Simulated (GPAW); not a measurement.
# Optical response of AgCl (Chlorargyrite), part 2 of 2

Wanted: where AgCl (Chlorargyrite) starts to absorb, how strongly, and its refractive index. The cell comes from an older database entry, whose edges can differ from later determinations, mostly by under a per cent.

GPAW 26.7.0; DFT, PBE, plane-wave PAW (GPAW data sets), scalar-relativistic, RPA, optical limit.

So far. Step 2 (Ground state): There is a gap, 0.97 eV on this mesh (points off the mesh can give less), so no carriers' term is needed.

The database entry behind the starting cell differs from later determinations by our own check (an axis about 1.4 % short against later determinations), so it need not match the best structure at ambient conditions.

### Step 4. Dielectric function, RPA (continued)

Table of Re ε, E ∥ x by photon energy:

| photon energy (eV) | Re ε, E ∥ x |
| --- | --- |
| 0 | 4.90 |
| 1 | 5.03 |
| 2 | 5.52 |
| 3 | 7.23 |
| 4 | 7.07 |
| 5 | 3.19 |
| 6 | 2.33 |
| 7 | 1.86 |
| 8 | 2.25 |
| 9 | 0.489 |
| 10 | 0.890 |
| 11 | -0.205 |
| 12 | 0.508 |
| 13 | 0.0644 |

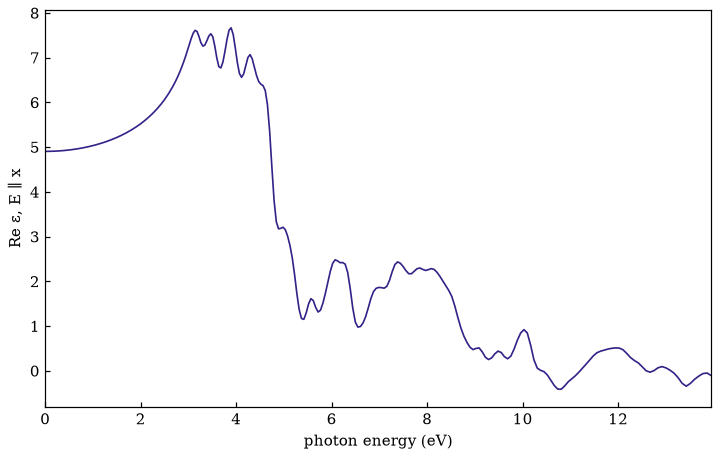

Re ε, E ∥ x against photon energy.

The Im ε, E ∥ x has structure finer than the step of the table below, so its rows give means over 1 eV, whole bins alone (the curve runs from 0 to 14.0 eV). Peaks (eV: height): without local fields 4.7: 7.91, 6.4: 5.07, 8.6: 5.48, 10.2: 4.52; with local fields 4.7: 7.63, 6.4: 4.52, 8.6: 4.41.

Values under the direct gap are tails of Lorentzian lines. The Im ε, E ∥ x by photon energy; means over each step:

| photon energy (eV) | without local fields | with local fields |
| --- | --- | --- |
| 1 | 0.0437 | 0.0423 |
| 2 | 0.132 | 0.129 |
| 3 | 1.08 | 1.10 |
| 4 | 3.90 | 3.97 |
| 5 | 6.50 | 6.26 |
| 6 | 4.27 | 3.92 |
| 7 | 3.41 | 2.99 |
| 8 | 4.52 | 3.61 |
| 9 | 4.70 | 3.77 |
| 10 | 3.89 | 3.01 |
| 11 | 2.80 | 2.18 |
| 12 | 2.96 | 2.06 |
| 13 | 2.04 | 1.92 |

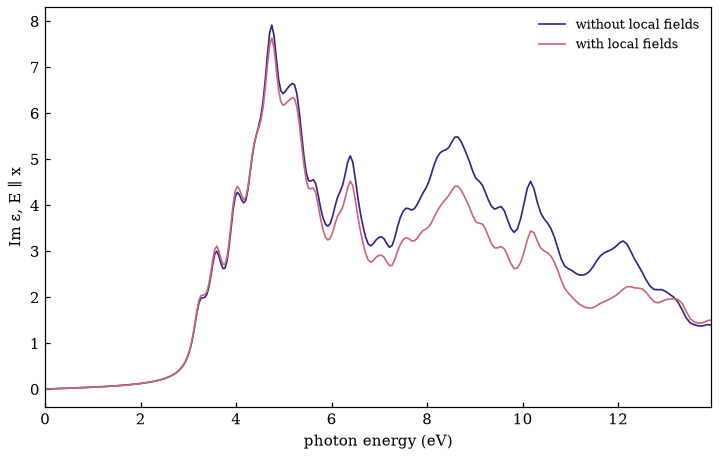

Im ε, E ∥ x against photon energy.

The refractive index n and extinction k by photon energy:

| photon energy (eV) | n | k |
| --- | --- | --- |
| 0 | 2.21 | 0 |
| 1 | 2.24 | 0.00915 |
| 2 | 2.35 | 0.0256 |
| 3 | 2.69 | 0.143 |
| 4 | 2.77 | 0.786 |
| 5 | 2.25 | 1.37 |
| 6 | 1.79 | 0.938 |
| 7 | 1.63 | 0.892 |
| 8 | 1.79 | 0.977 |
| 9 | 1.45 | 1.27 |
| 10 | 1.40 | 1.03 |
| 11 | 0.960 | 1.06 |
| 12 | 1.15 | 0.903 |
| 13 | 1.00 | 0.970 |

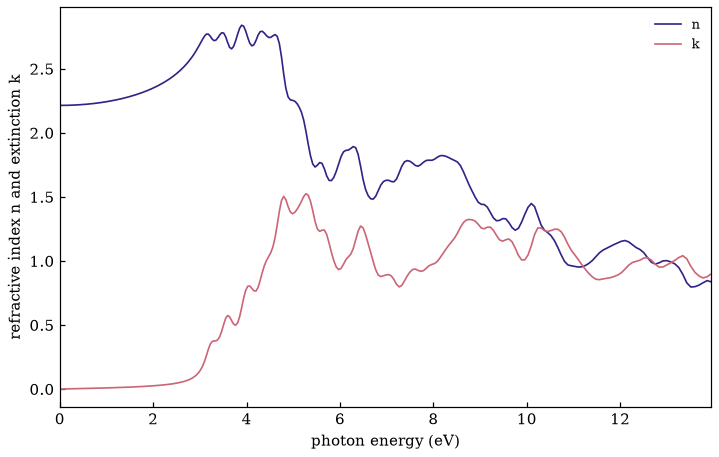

Refractive index n and extinction k, plotted against photon energy.

The loss function −Im 1/ε at q → 0, E ∥ x has structure finer than the step of the table below, so its rows give means over 1 eV, whole bins alone (the curve runs from 0 to 14.0 eV). Peaks (eV: height): 6.7: 0.290, 9.8: 0.369, 11.3: 0.561, 13.8: 0.693.

Values under the direct gap are tails of Lorentzian lines. Table of loss function −Im 1/ε at q → 0, E ∥ x by energy loss; means over each step:

| energy loss (eV) | loss function −Im 1/ε at q → 0, E ∥ x |
| --- | --- |
| 1 | 0.00165 |
| 2 | 0.00409 |
| 3 | 0.0197 |
| 4 | 0.0599 |
| 5 | 0.129 |
| 6 | 0.206 |
| 7 | 0.245 |
| 8 | 0.203 |
| 9 | 0.262 |
| 10 | 0.324 |
| 11 | 0.468 |
| 12 | 0.469 |
| 13 | 0.519 |

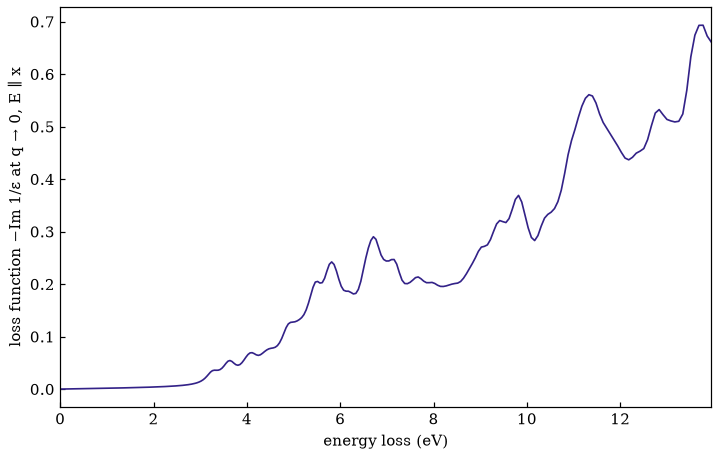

Loss function −Im 1/ε at q → 0, E ∥ x against energy loss.

At chosen wavelengths:

| wavelength (nm) | n | k | R (%) | 1/α |
| --- | --- | --- | --- | --- |
| 1550 | 2.23 | 0.007 | 14.5 | 17 µm |
| 800 | 2.29 | 0.016 | 15.4 | 3.9 µm |
| 633 | 2.34 | 0.025 | 16.1 | 2.1 µm |
| 450 | 2.56 | 0.072 | 19.2 | 498 nm |
| 308 | 2.74 | 0.803 | 25.1 | 31 nm |
| 248 | 2.25 | 1.373 | 27.7 | 14 nm |
| 193 | 1.77 | 1.260 | 23.6 | 12 nm |

Below the direct gap, k and the depth come from the tails of the Lorentzian lines, not from transitions.

Rows near the edge hang on the gap, which this functional as a rule makes too small, and phonon-assisted absorption is left out.

### Step 5. Results

```json
{
  "electronic dielectric constant ε∞, mean over x, y and z (by symmetry where fewer were run) (RPA)": "4.90",
  "main peak of Im epsilon, first axis": "4.74 eV"
}
```

In words: At this level (PBE, RPA) AgCl has ε∞ = 4.90 and n = 2.23 at 1550 nm, and Im ε peaks at 4.7 eV. On the mesh the gap is 0.92 eV and the least direct gap 3.22 eV, so on this mesh the band edges lie at different points. Local fields change the static value along x from 5.26 to 4.90 (-7 %). Distinct maxima of Im ε, read by a parabola through the highest points, lie at 4.74 eV (7.6), 6.39 eV (4.5), 8.61 eV (4.4) and 10.19 eV (3.5). Excitons and phonon-assisted transitions are missing; PBE gaps are as a rule too small, which pulls the onset down and ε∞ up. The sum runs over mesh points, so small or evenly spaced maxima can still be ripples of the mesh. In this version of GPAW the matrix elements of the optical limit are incomplete, which can lower ε − 1 by up to a tenth where first-row anions or d states rule, and shift it by more in d metals.

Wall times of the underlying runs (GPAW, PBE, AgCl, 2 atoms, cutoff 500 eV), all on 1 thread of Arm Neoverse V2, shared host:

| run | k-mesh | local-field cutoff | wall time |
| --- | --- | --- | --- |
| SCF | 7×7×7 | – | 4.8 s |
| states at fixed density | 11×11×11 | – | 33 s |
| dielectric function | 11×11×11 | 50 eV | 5.9 s |

Each time is that of one step. Some steps read the files of earlier runs, which need not all be listed here.

[Machine, clock and banner lines and Python warnings are left out of the logs.]

[Logs are printed without paths, hosts, clocks, repeated set-up lines and the standing remarks that a program may print on its own settings, such as how far it seeks lower states.]

[Hosts, paths, dates, database ids (printed as entryN), source tags and the programs' standing remarks are cut or masked in the printed files.]
